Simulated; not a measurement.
**Mg_i (10-fold void) in LiMgVO4 (Cmcm), charge 0**

How does the lattice of LiMgVO4 (Cmcm) respond to Mg_i (10-fold void) at charge 0, and which states lie at the filling edge? The model is a cell of 56 host atoms with 1 Mg put in.

Program: an electronic-structure code. Level of theory: plane-wave PAW DFT, PBEsol; relaxation and single points of a defect supercell. Results are calculated unless marked as measured.

## 1. Starting point

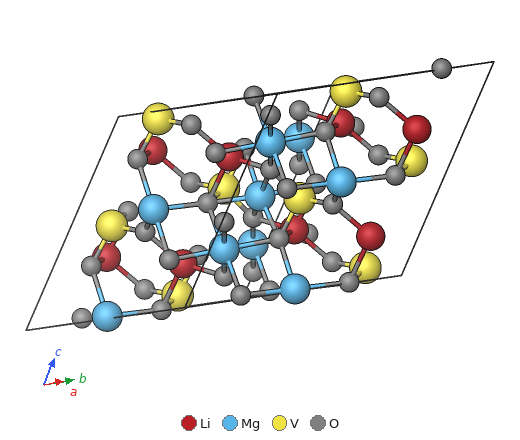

The cell as given, from a free direction (lithium red, magnesium blue, vanadium yellow, oxygen grey). Bonds to atoms that aren't drawn are left out. Some periodic images of atoms are drawn too.

The cell holds 57 atoms: 8 Li, 9 Mg, 8 V and 32 O. Its edges and angles: a = 10.594 Å, b = 8.385 Å, c = 10.248 Å, α = 68.5°, β = 47.4°, γ = 64.1°. It derives from LiMgVO4 (space group Cmcm). Nearest the centre at fractional (0.512, 0.488, 0.488): Mg57 at 0.00 Å, V18 at 2.00 Å, V23 at 2.00 Å, O45 at 2.00 Å, O31 at 2.00 Å, Li2 at 2.09 Å, Li7 at 2.09 Å, O52 at 2.18 Å.

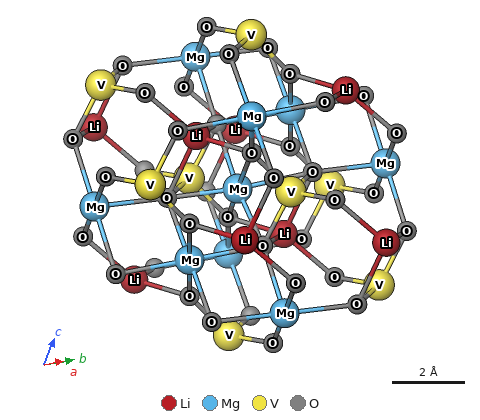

The atoms within 5 Å of the centre.

Screening for the image-charge correction: ε∞ = (3.63, 3.69, 3.60), ε0 = (12.15, 8.58, 7.38), from a response run on this crystal (DFPT, PBEsol) at that run's own cell.

The cell's shortest repeat is 8.4 Å.

Spin is on, and the cell's moment is fixed at 2 μB.

## 2. Relaxing the atoms, PBEsol

Each atom starts 0.05 Å or so off its site in a random direction: a symmetric start keeps its symmetry, and would miss off-centre moves and Jahn–Teller distortions. Forces are taken at one point at (¼, ¼, ¼). The moment is locked at 2 μB to get this spin state; other moments, where tried, are runs of their own.

A first try with fixed occupations did not converge (354 cycles in all, 9.7 min). This run has a Fermi–Dirac width of 0.01 eV.

The input, q0_M2.relax_smeared/input.yaml:

```yaml
crystal:
  lattice:
    - [0.0, 8.5717248, 6.22503206]
    - [5.61714234, 0.0, 6.22503206]
    - [5.61714234, 8.5717248, 0.0]
  atoms:
    - { symbol: Li, position: [0.4561773, 0.2938227, 0.2061773] }
    - { symbol: Li, position: [0.4561773, 0.2938227, 0.7061773] }
    - { symbol: Li, position: [0.9561773, 0.7938227, 0.2061773] }
    - { symbol: Li, position: [0.9561773, 0.7938227, 0.7061773] }
    - { symbol: Li, position: [0.0438227, 0.2061773, 0.2938227] }
    - { symbol: Li, position: [0.0438227, 0.2061773, 0.7938227] }
    - { symbol: Li, position: [0.5438227, 0.7061773, 0.2938227] }
    - { symbol: Li, position: [0.5438227, 0.7061773, 0.7938227] }
    - { symbol: Mg, position: [0.0, 0.5, 0.0] }
    - { symbol: Mg, position: [0.0, 0.5, 0.5] }
    - { symbol: Mg, position: [0.5, 0.0, 0.0] }
    - { symbol: Mg, position: [0.5, 0.0, 0.5] }
    - { symbol: Mg, position: [0.25, 0.75, 0.25] }
    - { symbol: Mg, position: [0.25, 0.75, 0.75] }
    - { symbol: Mg, position: [0.75, 0.25, 0.25] }
    - { symbol: Mg, position: [0.75, 0.25, 0.75] }
    - { symbol: V, position: [0.30234376, 0.44765624, 0.05234376] }
    - { symbol: V, position: [0.30234376, 0.44765624, 0.55234376] }
    - { symbol: V, position: [0.80234376, 0.94765624, 0.05234376] }
    - { symbol: V, position: [0.80234376, 0.94765624, 0.55234376] }
    - { symbol: V, position: [0.19765624, 0.05234376, 0.44765624] }
    - { symbol: V, position: [0.19765624, 0.05234376, 0.94765624] }
    - { symbol: V, position: [0.69765624, 0.55234376, 0.44765624] }
    - { symbol: V, position: [0.69765624, 0.55234376, 0.94765624] }
    - { symbol: O, position: [0.35567399, 0.61446977, 0.38553023] }
    - { symbol: O, position: [0.35567399, 0.61446977, 0.88553023] }
    - { symbol: O, position: [0.85567399, 0.11446977, 0.38553023] }
    - { symbol: O, position: [0.85567399, 0.11446977, 0.88553023] }
    - { symbol: O, position: [0.25754378, 0.99245622, 0.26235582] }
    - { symbol: O, position: [0.25754378, 0.99245622, 0.76235582] }
    - { symbol: O, position: [0.75754378, 0.49245622, 0.26235582] }
    - { symbol: O, position: [0.75754378, 0.49245622, 0.76235582] }
    - { symbol: O, position: [0.24245622, 0.50754378, 0.23764418] }
    - { symbol: O, position: [0.24245622, 0.50754378, 0.73764418] }
    - { symbol: O, position: [0.74245622, 0.00754378, 0.23764418] }
    - { symbol: O, position: [0.74245622, 0.00754378, 0.73764418] }
    - { symbol: O, position: [0.36446977, 0.10567399, 0.39432601] }
    - { symbol: O, position: [0.36446977, 0.10567399, 0.89432601] }
    - { symbol: O, position: [0.86446977, 0.60567399, 0.39432601] }
    - { symbol: O, position: [0.86446977, 0.60567399, 0.89432601] }
    - { symbol: O, position: [0.14432601, 0.88553023, 0.11446977] }
    - { symbol: O, position: [0.14432601, 0.88553023, 0.61446977] }
    - { symbol: O, position: [0.64432601, 0.38553023, 0.11446977] }
    - { symbol: O, position: [0.64432601, 0.38553023, 0.61446977] }
    - { symbol: O, position: [0.48764418, 0.26235582, 0.49245622] }
    - { symbol: O, position: [0.48764418, 0.26235582, 0.99245622] }
    - { symbol: O, position: [0.98764418, 0.76235582, 0.49245622] }
    - { symbol: O, position: [0.98764418, 0.76235582, 0.99245622] }
    - { symbol: O, position: [0.01235582, 0.23764418, 0.00754378] }
    - { symbol: O, position: [0.01235582, 0.23764418, 0.50754378] }
    - { symbol: O, position: [0.51235582, 0.73764418, 0.00754378] }
    - { symbol: O, position: [0.51235582, 0.73764418, 0.50754378] }
    - { symbol: O, position: [0.13553023, 0.39432601, 0.10567399] }
    - { symbol: O, position: [0.13553023, 0.39432601, 0.60567399] }
    - { symbol: O, position: [0.63553023, 0.89432601, 0.10567399] }
    - { symbol: O, position: [0.63553023, 0.89432601, 0.60567399] }
    - { symbol: Mg, position: [0.512065, 0.487935, 0.487935] }
  host:
    repeats: [1, 1, 1]
    atoms:
      - { symbol: Li, position: [0.4561773, 0.2938227, 0.2061773] }
      - { symbol: Li, position: [0.4561773, 0.2938227, 0.7061773] }
      # ... 54 more atoms of the perfect host
basis:
  ecutwfc: 420
  xc_grid: 2
hamiltonian:
  xc: pbesol
kpoints:
  mp_grid: { grid: [1, 1, 1], shift: [0.25, 0.25, 0.25] }
magnetization:
  spin_polarized: true
  initial_magnetization: 2
  spin_locking: { lock_magnetization: hard }
scf:
  occupations: { method: fermi_dirac, width: 0.01 }
  max_iter: 60
output:
  forces: true
  charged_corrections:
    epsilon: [3.63, 3.69, 3.6]
    static_epsilon: [12.15, 8.58, 7.38]
    defect_position: [0.512065, 0.487935, 0.487935]
relax:
  f_tol: 0.02
  max_steps: 80
  random_displacement: { amplitude: 0.05, seed: 1097 }
checkpoint:
  write: "../q0_M2.relax_smeared.run"
  compress: false
  write_wavefunctions: true
  write_every: 100000
```

On the command line:

```sh
> dft run input.yaml --threads 4 --pin off --max-ram 7536MiB --backend cpu --events-out ev --progress --plain --runs-dir out
```

Numbers of over 12 decimals in the logs are rounded to 6 here.

What it wrote:

```text
[... repeated set-up lines and file paths are left out, and long positions are rounded to six places ...]
Engine: dft, aarch64-unknown-linux-gnu
Pseudopotentials: kind: paw
Pseudopotential: Li, paw, valence charge 3, recommended cutoff 420 eV (normal), Li.paw
Pseudopotential: Mg, paw, valence charge 10, recommended cutoff 420 eV (normal), Mg.paw
Pseudopotential: V, paw, valence charge 13, recommended cutoff 420 eV (normal), V.paw
Pseudopotential: O, paw, valence charge 6, recommended cutoff 420 eV (normal), O.paw
Functional definition: PBEsol
  exchange = pbesol_x
  correlation = pbesol_c
Crystal: 57 atoms, lattice volume = 599.453 Å³
Basis set: ecut = 420 eV, 11639 PW (Γ), exchange–correlation on 144×120×144 points (8 copies of the dense FFT grid, shifted against one another)
Bands: 263, of which v1, the nominal top of the filled ones, is band 205 counted from 1 (204 counted from 0)
Symmetry: 1 space group operations
k-points: 1
Non-local potential: Li, projectors of the file, l = 0: 3, l = 1: 2, l = 2: 1
Non-local potential: Mg, projectors of the file, l = 0: 3, l = 1: 2, l = 2: 1
Non-local potential: V, projectors of the file, l = 0: 3, l = 1: 2, l = 2: 3, l = 3: 1
Non-local potential: O, projectors of the file, l = 0: 2, l = 1: 2, l = 2: 1
PAW form: soft (Blöchl's): semilocal exchange-correlation on the pseudo side does not see the compensation charge
PAW frozen core: Mg, regenerated for the run's functional, and the local potential with it (the file was generated under x = pbe(κ = 0.804, μ = 0.219515), c = pbe(β = 0.066725))
PAW frozen core: V, regenerated for the run's functional, and the local potential with it (the file was generated under x = pbe(κ = 0.804, μ = 0.219515), c = pbe(β = 0.066725))
PAW frozen core: O, regenerated for the run's functional, and the local potential with it (the file was generated under x = pbe(κ = 0.804, μ = 0.219515), c = pbe(β = 0.066725))
PAW one-centre angular grid: Li, 110 points (default); XC on 64 Gauss nodes
PAW one-centre angular grid: Mg, 110 points (default); XC on 64 Gauss nodes
PAW one-centre angular grid: V, 590 points (default); XC on 64 Gauss nodes
PAW one-centre angular grid: O, 110 points (default); XC on 64 Gauss nodes
Initial density: superposition of atomic densities (chi_scale 0.1, normalization cell, long waves kept (reshape's long-wave potential 0.37 eV rms))
Starting moments: Σ|m| = 2 μB on 57 of 57 sites
Initial wavefunctions: pseudopotential atomic-orbital guess
Functional: x = pbesol(κ = 0.804, μ = 0.123457), c = pbesol(β = 0.046)
SCF iter   1: F=—  HF=-59830.204246 eV  |F-HF|=—  |Δ(HF+E_count)|=         —  Δρ=4.08e-2 (↑4.08e-2 ↓3.82e-2)  dr2=4.48e1  dr2_m=4.34e-1  M=2.000 μB ∫|m|=2.043 μB  β_m=0.30  ethr=3.10e-3  ⟨swp⟩=5.0  Hψ=1884  notcnv=0  defer=36
preconditioner: auto → Resta (q_TF=auto, 2.561 Å⁻¹)  ε∞=5.4  [insulator: Δε(μ)=0.070 eV  Ē_g=11.591 eV  σ=0.010 eV  W_gap=0.94  n_scr=174 (ndim 8)  ℏωp=24.4 eV  f_vac=0.000  D(μ)=5.78/eV (n_scr^D=18)  ε∞_Penn≈5.4]
spin=Collinear: Resta preconditioning applied to the charge; magnetization (m = ρ↑ − ρ↓) channel mixes plain (no charge-response kernel on spin).
SCF iter   2: F=—  HF=-59864.457192 eV  |F-HF|=—  |Δ(HF+E_count)|=    3.43e1  Δρ=2.79e-2 (↑2.79e-2 ↓2.47e-2)  dr2=1.90e1  dr2_m=4.05e-1  M=2.000 μB ∫|m|=2.051 μB  β_m=0.55  ethr=3.10e-3  ⟨swp⟩=2.5  Hψ=928  notcnv=0  defer=102
SCF iter   3: F=—  HF=-59912.096345 eV  |F-HF|=—  |Δ(HF+E_count)|=    4.76e1  Δρ=9.89e-3 (↑9.89e-3 ↓9.77e-3)  dr2=2.15e0  dr2_m=8.64e-2  M=2.000 μB ∫|m|=2.048 μB  β_m=0.70  ethr=3.10e-3  ⟨swp⟩=2.5  Hψ=976  notcnv=0  defer=88
SCF iter   4: F=—  HF=-59914.460529 eV  |F-HF|=—  |Δ(HF+E_count)|=    2.36e0  Δρ=4.31e-3 (↑3.85e-3 ↓4.31e-3)  dr2=4.37e-1  dr2_m=9.54e-3  M=2.000 μB ∫|m|=2.108 μB  β_m=0.85  ethr=5.24e-4  ⟨swp⟩=3.0  Hψ=907  notcnv=0  defer=87
SCF iter   5: F=—  HF=-59914.554809 eV  |F-HF|=—  |Δ(HF+E_count)|=   9.43e-2  Δρ=2.12e-3 (↑2.12e-3 ↓1.27e-3)  dr2=7.73e-2  dr2_m=3.22e-3  M=2.000 μB ∫|m|=2.182 μB  β_m=0.84  ethr=1.07e-4  ⟨swp⟩=3.0  Hψ=937  notcnv=0  defer=87
SCF iter   6: F=—  HF=-59914.563581 eV  |F-HF|=—  |Δ(HF+E_count)|=         —  Δρ=1.57e-3 (↑1.57e-3 ↓6.08e-4)  dr2=2.94e-2  dr2_m=2.24e-3  M=2.000 μB ∫|m|=2.232 μB  β_m=0.84  ethr=1.89e-5  ⟨swp⟩=3.0  Hψ=991  notcnv=0  defer=87
Mixer restart at iter 6: flushing history
SCF iter   7: F=—  HF=-59914.571204 eV  |F-HF|=—  |Δ(HF+E_count)|=   7.62e-3  Δρ=2.23e-3 (↑2.23e-3 ↓3.83e-4)  dr2=3.98e-2  dr2_m=7.08e-3  M=2.000 μB ∫|m|=2.241 μB  β_m=0.60  ethr=7.16e-6  ⟨swp⟩=3.5  Hψ=949  notcnv=0  defer=87
SCF iter   8: F=—  HF=-59914.570026 eV  |F-HF|=—  |Δ(HF+E_count)|=   1.18e-3  Δρ=3.26e-4 (↑3.26e-4 ↓2.31e-4)  dr2=1.88e-3  dr2_m=1.26e-4  M=2.000 μB ∫|m|=2.242 μB  β_m=0.78  ethr=7.16e-6  ⟨swp⟩=3.0  Hψ=937  notcnv=0  defer=87
SCF iter   9: F=—  HF=-59914.570523 eV  |F-HF|=—  |Δ(HF+E_count)|=   4.98e-4  Δρ=1.61e-4 (↑1.61e-4 ↓7.99e-5)  dr2=2.50e-4  dr2_m=2.90e-5  M=2.000 μB ∫|m|=2.246 μB  β_m=0.80  ethr=4.59e-7  ⟨swp⟩=2.0  Hψ=920  notcnv=0  defer=87
SCF iter  10: F=—  HF=-59914.570570 eV  |F-HF|=—  |Δ(HF+E_count)|=   4.65e-5  Δρ=1.34e-4 (↑1.34e-4 ↓4.42e-5)  dr2=1.82e-4  dr2_m=2.28e-5  M=2.000 μB ∫|m|=2.247 μB  β_m=0.83  ethr=6.10e-8  ⟨swp⟩=2.0  Hψ=934  notcnv=0  defer=87
[...]
relax step  29: F+E_penalty+E_count = -59922.37870550 eV  Δ(F+E_penalty+E_count) = -3.541e-2 eV  max|allowed force component| = 2.501e-1 eV/Å  Δτ_max = 0.1074 Å  (9 SCF iters, dr2 threshold 1.00e-4 eV, accepted)
relax step  30: F+E_penalty+E_count = -59922.39143606 eV  Δ(F+E_penalty+E_count) = -1.273e-2 eV  max|allowed force component| = 3.384e-1 eV/Å  Δτ_max = 0.1123 Å  (11 SCF iters, dr2 threshold 2.10e-5 eV, accepted)
relax step  31: F+E_penalty+E_count = -59922.40781145 eV  Δ(F+E_penalty+E_count) = -1.638e-2 eV  max|allowed force component| = 1.870e-1 eV/Å  Δτ_max = 0.0412 Å  (8 SCF iters, dr2 threshold 3.84e-5 eV, accepted)
relax step  32: F+E_penalty+E_count = -59922.43175740 eV  Δ(F+E_penalty+E_count) = -2.395e-2 eV  max|allowed force component| = 3.190e-1 eV/Å  Δτ_max = 0.1344 Å  (12 SCF iters, dr2 threshold 1.07e-5 eV, accepted)
relax step  33: F+E_penalty+E_count = -59922.44486934 eV  Δ(F+E_penalty+E_count) = -1.311e-2 eV  max|allowed force component| = 3.851e-1 eV/Å  Δτ_max = 0.1156 Å  (9 SCF iters, dr2 threshold 3.11e-5 eV, accepted)
relax step  34: F+E_penalty+E_count = -59922.42863118 eV  Δ(F+E_penalty+E_count) = +1.624e-2 eV  max|allowed force component| = 4.700e-1 eV/Å  Δτ_max = 0.0959 Å  (11 SCF iters, dr2 threshold 1.00e-4 eV, rejected (line search))
relax step  35: F+E_penalty+E_count = -59922.45641427 eV  Δ(F+E_penalty+E_count) = -1.154e-2 eV  max|allowed force component| = 5.566e-2 eV/Å  Δτ_max = 0.0480 Å  (13 SCF iters, accepted)
relax step  36: F+E_penalty+E_count = -59922.45824759 eV  Δ(F+E_penalty+E_count) = -1.833e-3 eV  max|allowed force component| = 3.606e-2 eV/Å  Δτ_max = 0.0145 Å  (10 SCF iters, accepted)
relax step  37: F+E_penalty+E_count = -59922.45688269 eV  Δ(F+E_penalty+E_count) = +1.365e-3 eV  max|allowed force component| = 1.648e-1 eV/Å  Δτ_max = 0.0209 Å  (13 SCF iters, rejected (line search))
[...]
relax step  38: F+E_penalty+E_count = -59922.45847624 eV  Δ(F+E_penalty+E_count) = -2.287e-4 eV  max|allowed force component| = 1.557e-2 eV/Å  Δτ_max = 0.0061 Å  (10 SCF iters, accepted)
NSCF: frozen V_eff on 1 k-points
the band table was solved once a step of the walk had ended and its energy, with any forces and stress, was formed, with the checks that follow a solve (1966 applications of the Hamiltonian). They found nothing against the state; [...]
SCF converged after 10 iterations
Stability checked in part: among states of this total moment the steps that led to this state did not find it unstable. No probe was made; neither looks for a lower state of another moment (fixed_total_moment; see scf.lower_state_search)
Magnetization: 2.0000 μB (206.0000 up, 204.0000 down)
Absolute magnetization: 2.3152 μB (∫|ρ↑−ρ↓|, with the PAW one-centre terms)
Spin contamination: 0.0111 ħ² per cell (⟨S²⟩ above its minimum at these occupations)
Per-site moments (μB) at R_I (Å): [(-3.795535019719124e-5, 0.791468), (0.000518819, 0.788462), (0.000464495, 0.787118), [... 54 left out ...]
Free energy (F): -59922.458476 eV
Harris-Foulkes:  -59922.458476 eV  (|F-HF|=2.61e-8)
Internal energy: -59922.457038 eV  (E = F + TS)
E sigma→0 (E₀):  -59922.457757 eV
Entropy (-TS):   -0.001439 eV (-0.025 meV/atom)
Fermi energy:    9.012725 (↑ 9.012726, ↓ 7.366434) eV
--- Per-component energies (eV) ---
  E_band       = -6002.507127
  E_kinetic    = 9181.993632
  E_local      = -37296.378942  (includes V_loc(G=0)·N_el)
  E_nonlocal   = 1757.854599
  E_hartree    = 14076.030538
  E_xc         = -3724.721701
  E_vxc        = -4774.375037  (∫ρ·V_xc dr)
  E_paw        = -16236.125349  (= ΣΔE_a)
  E_vpaw       = -3023.738437  (= ΣTr[D̂ρ^β])
  E_aug_tail   = 0.080941  (compensation charges beyond the density's cutoff)
  E_ewald      = -27684.047163
  E_core_change = 2.856406  (= ΣΔE_core)
  E_smearing   = -0.001439  (= −TS)
  E_closure    = -0.000000  (closes the sum)
  Σ components = -59922.458476   (vs F -59922.458476, Δ=0.00e0)
--- Forces (eV/Å), atoms counted from 1 ---
  atom   1  Li     0.00053864    -0.00277609    -0.00189185
  atom   2  Li    -0.00158397    -0.00196665     0.00002428
  [... 4 atoms left out ...]
  atom   7  Li    -0.00365690    -0.00555297     0.00635351
  [... 10 atoms left out ...]
  atom  18  V     -0.01524021     0.00572702    -0.00316803
  [... 4 atoms left out ...]
  atom  23  V      0.00486796     0.00626834    -0.00764383
  [... 1 atom left out ...]
  atom  25  O     -0.00199258     0.00488620    -0.00267430
  [... 5 atoms left out ...]
  atom  31  O      0.00053647     0.00597880     0.00251084
  [... 2 atoms left out ...]
  atom  34  O     -0.00539342    -0.00530070     0.00357305
  [... 10 atoms left out ...]
  atom  45  O      0.00648777    -0.00668146    -0.00175968
  [... 6 atoms left out ...]
  atom  52  O     -0.00286660     0.00207351    -0.00306604
  [... 4 atoms left out ...]
  atom  57  Mg     0.00046269    -0.00904885    -0.00786490
  max |Σ_I F_I| component: 4.21e-5 eV/Å
--- Band table (eV) ---
  k-point 0 ↑: bands = ["-66.5908", "-66.5166", "-66.3840", "-66.3769", [... 255 left out ...] "15.8648", "16.0090", "16.1531", "16.2114"]
  k-point 0 ↓: bands = ["-66.5900", "-66.5147", "-66.3837", "-66.3757", [... 255 left out ...] "15.8975", "16.0365", "16.1830", "16.2440"]
--- Relaxed structure (38 steps of the walk, 36 accepted, 0 SCFs on fresh bases) ---
  F+E_penalty+E_count = -59922.45847624 eV   max|allowed force component| = 1.557e-2 eV/Å
  atoms:
    - { symbol: Li, position: [0.449921, 0.286364, 0.220777] }
    - { symbol: Li, position: [0.446318, 0.294342, 0.717991] }
    [... 4 atoms left out ...]
    - { symbol: Li, position: [0.539690, 0.899943, 0.322087] }
    [... 10 atoms left out ...]
    - { symbol: V, position: [0.301232, 0.449574, 0.555681] }
    [... 4 atoms left out ...]
    - { symbol: V, position: [0.692235, 0.551845, 0.452054] }
    [... 1 atom left out ...]
    - { symbol: O, position: [0.358612, 0.621306, 0.388607] }
    [... 5 atoms left out ...]
    - { symbol: O, position: [0.754375, 0.490097, 0.262887] }
    [... 2 atoms left out ...]
    - { symbol: O, position: [0.238615, 0.506078, 0.744192] }
    [... 10 atoms left out ...]
    - { symbol: O, position: [0.484957, 0.261552, 0.504333] }
    [... 6 atoms left out ...]
    - { symbol: O, position: [0.508307, 0.743487, 0.518724] }
    [... 4 atoms left out ...]
    - { symbol: Mg, position: [0.605389, 0.640118, 0.183454] }
```

Run time: 17 min. Hardware: 4 threads of Arm Neoverse V1, shared host; peak memory 2 GiB.

Relaxation path (22 of 38):

```tsv
step	energy less that of the first step (eV)	largest force component (eV/Å)
1	0.0000	9.5146
3	-5.8736	1.1122
5	-6.0290	0.0616
6	-6.0319	0.1676
8	-6.0447	0.1265
10	-6.0965	0.2841
12	-6.1225	0.3540
13	-6.1432	0.1567
15	-6.2709	0.5148
17	-6.5979	0.7726
19	-6.9463	0.1588
20	-6.9630	0.1538
22	-7.0167	0.3701
24	-7.2571	0.4928
26	-7.6685	0.5878
27	-7.7327	0.4765
29	-7.8081	0.2501
31	-7.8372	0.1870
33	-7.8743	0.3851
34	-7.8580	0.4700
36	-7.8877	0.0361
38	-7.8879	0.0156
```

Relaxation steps 34, 37 were tried and not accepted.

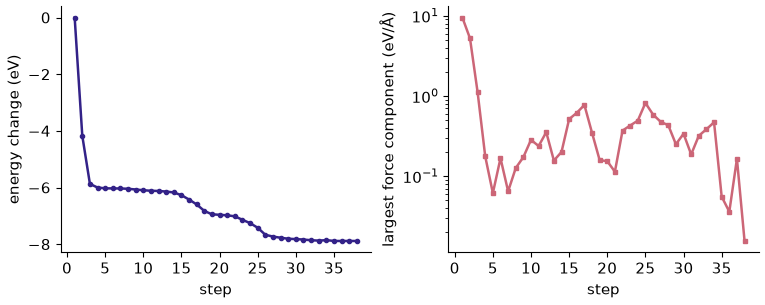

Energy and largest force along the relaxation.

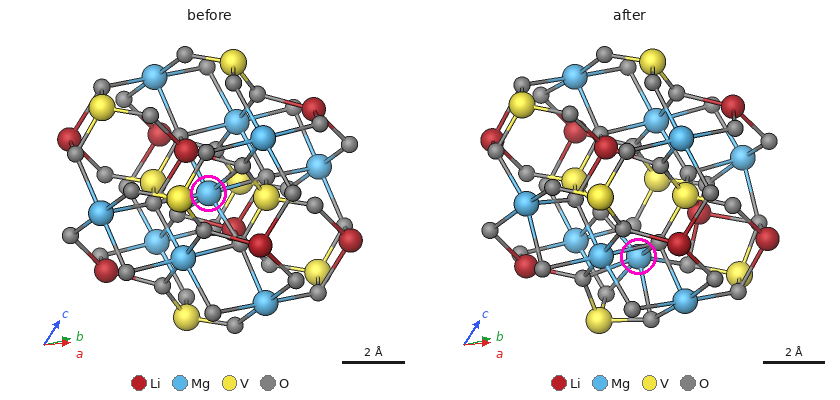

Before and after: the atoms that start within 5 Å of the centre. Mg57, which moves most, is ringed if it is among them.

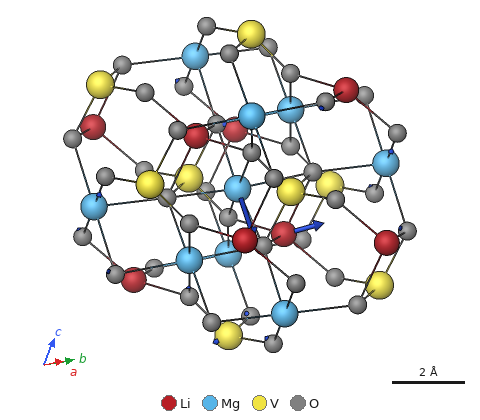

Displacements in the relaxation from the typed sites near the centre, scaled, the mean shift taken out; the longest in the cell stands for 2.52 Å.

The atoms that moved most (Å, from the sites as typed, ahead of the random displacement, the mean shift of all atoms taken out):

```tsv
atom	dx	dy	dz	length
Mg57	-0.859	-1.809	1.527	2.518
Li7	1.243	0.208	1.179	1.726
V24	-0.308	-0.015	-0.188	0.361
Mg12	0.238	0.197	-0.016	0.309
O32	-0.129	-0.197	-0.032	0.238
Li4	-0.050	0.080	-0.196	0.218
O40	0.001	0.091	-0.195	0.215
O28	0.151	-0.025	0.150	0.214
```

The largest force component ends at 0.0156 eV/Å, within the tolerance of 0.02 eV/Å. The energy fell by 7.89 eV, counted from the randomly displaced start.

Neighbours of Mg57 at the end:

```tsv
atom	distance (Å)
O25	1.989
O31	1.998
O55	1.998
O40	2.183
O51	2.206
O43	2.222
V24	2.466
Li7	2.619
```

[end of part 1 of 2]

[Logs are printed without paths, hosts, clocks, repeated set-up lines and the standing remarks that a program may print on its own settings, such as how far it seeks lower states.]

[Hosts, paths, dates, database ids (printed as entryN), source tags and the programs' standing remarks are cut or masked in the printed files.]

[A defect's name tells the site on which it was built; relaxed atoms can leave that site.]

[For some hosts the program warned that the k-mesh of the response run may be too coarse for force constants and the static dielectric constant; such warnings are not shown here.]
